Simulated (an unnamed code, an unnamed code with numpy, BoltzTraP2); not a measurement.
# PbS: Seebeck coefficient, 900 K against p-type doping, fitted and tested on a withheld row

System: PbS, 2 Pb and 2 S in the cell, space group C2. Cell as run: a = 4.121, b = 4.121, c = 22.300 Å, angles 93.7, 93.7, 90.0°, 4 atoms. From the study “Carriers in PbS”.

Method: DFT LDA, scalar-relativistic, plane waves, PAW (unnamed code). Settings shared by all rows: cutoff 420 eV. A second conduction valley lies only 0.000 eV higher, about kT at 300 K or less and within the error of the functional, so it shares the electrons and the place of the minimum is not settled. Semilocal functionals usually give gaps that are too small, and light masses that are too light along with them. Spin–orbit coupling is left out, which can shift and split bands of the heavier elements.

Boltzmann transport in rigid bands with a constant relaxation time, without phonon drag. Mean of the diagonal.

Results; the value marked ? is withheld:

```
p-type doping (cm⁻³)  Seebeck coefficient, 900 K (μV/K)
            1.000e17                              350.8
            1.000e18                              572.2
            3.000e18                              487.2
            1.000e19                              386.2
            3.000e19                                  ?
            1.000e20                              208.7
            3.000e20                              151.4
            1.000e21                              109.4
```

**Question.** Choose a law, fit it, and give the withheld Seebeck coefficient, 900 K (p-type doping = 3.000e19 cm⁻³).

**Law.** For a non-degenerate semiconductor the Seebeck coefficient moves by (k/e) ln 10 = 198 μV/K for each decade of carriers, a straight line in log10 n. Only rows with |S| over 200 μV/K (a picked bound, near the onset of degeneracy) and past any maximum of |S| are used. In symbols, S = c0 + c1 log10 n, with Seebeck coefficient, 900 K in μV/K.

**Fit.** Least squares on 3 rows: the means are 19.159 for log10 n and 360.7 for the value; the sums about the means are Sxx = 1.19769 and Sxy = -218.159. So c1 = Sxy/Sxx = -182.151 and c0 = 360.7 − c1 × 19.159 = 3850.53.

```
p-type doping (cm⁻³)  log10 n  computed     fit  computed − fit
            3.000e18   18.477     487.2  484.93            2.27
            1.000e19       19     386.2  389.66           -3.46
            1.000e20       20     208.7  207.51            1.19
```

The slope is -182 μV/K a decade, 92 % of the non-degenerate 198.

**Prediction.** At p-type doping = 3.000e19 cm⁻³, log10 n = 19.477, so the law predicts 302.77 μV/K. The computed value is 296.3 μV/K, 6.47 below the prediction (2.1 % of it). The row lies between fitted rows, so this is an interpolation.

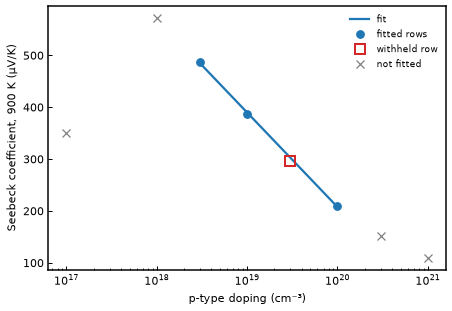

The rows, the fitted law and the withheld row.

Wall times in the study that this comes from, which may hold more runs than are used here (unnamed code, LDA, PbS, 4 atoms, cutoff 420 eV), all on 2 threads of Intel Xeon Platinum 8488C (Sapphire Rapids), shared host:

| run | k-mesh | dense mesh | runs | wall time |
| --- | --- | --- | --- | --- |
| SCF | 4×4×1 | – | 1 | 1.9 s |
| cell relaxation | 6×6×2 | – | 2 | 33 to 48 s each |
| SCF | 6×6×2 | – | 1 | 8.3 s |
| SCF, dense-mesh levels and bands, from a saved state | 6×6×2 | 14×14×4 | 1 | 83 s |
| SCF and states at listed k-points, from a saved state | 6×6×2 | – | 3 | 38 to 93 s each |

[Launcher and loader lines and one remark on files are left out of these logs.]

[Logs are printed without paths, hosts, clocks, repeated set-up lines and the standing remarks that a program may print on its own settings, such as how far it seeks lower states.]

[Hosts, paths, dates, database ids (printed as entryN), source tags and the programs' standing remarks are cut or masked in the printed files.]
